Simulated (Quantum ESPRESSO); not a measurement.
# Infrared lines of LiF

Griceite (LiF), cubic, space group Fm3̄m (No. 225), with a = 4.061 Å. Zone-centre modes computed with PBE in Quantum ESPRESSO, at the computed lattice constants. Each line is drawn with a width of 10 cm⁻¹, chosen for the plot; the lines are those of transverse modes, and the longitudinal ones of polar modes lie higher.

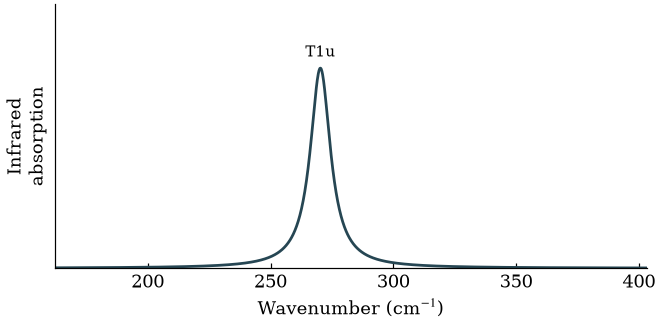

With two atoms in the primitive cell there are 3 optical modes. The two transverse ones lie at 270.3 cm⁻¹; the longitudinal one is lifted by its electric field.

Wall times in the study that this comes from, which may hold more runs than are used here (PBE, LiF, 2 atoms, k-mesh 8×8×8, cutoff 84 Ry), on shared hosts:

| program | run | q-mesh | hardware | wall time |
| --- | --- | --- | --- | --- |
| Quantum ESPRESSO's pw.x | SCF | – | 2 MPI ranks of Arm Neoverse N1 | 3.6 s |
| Quantum ESPRESSO's ph.x | phonons by linear response | 4×4×4 | 2 MPI ranks of Arm Neoverse N1 | 17 min |
| Quantum ESPRESSO's dynmat.x | zone-centre modes, IR and Raman | – | 1 thread of Arm Neoverse N1 | 0.47 s |

Each time is that of one step. Some steps read the files of earlier runs, which need not all be listed here.

[This study's Quantum ESPRESSO runs used version 7.5.]
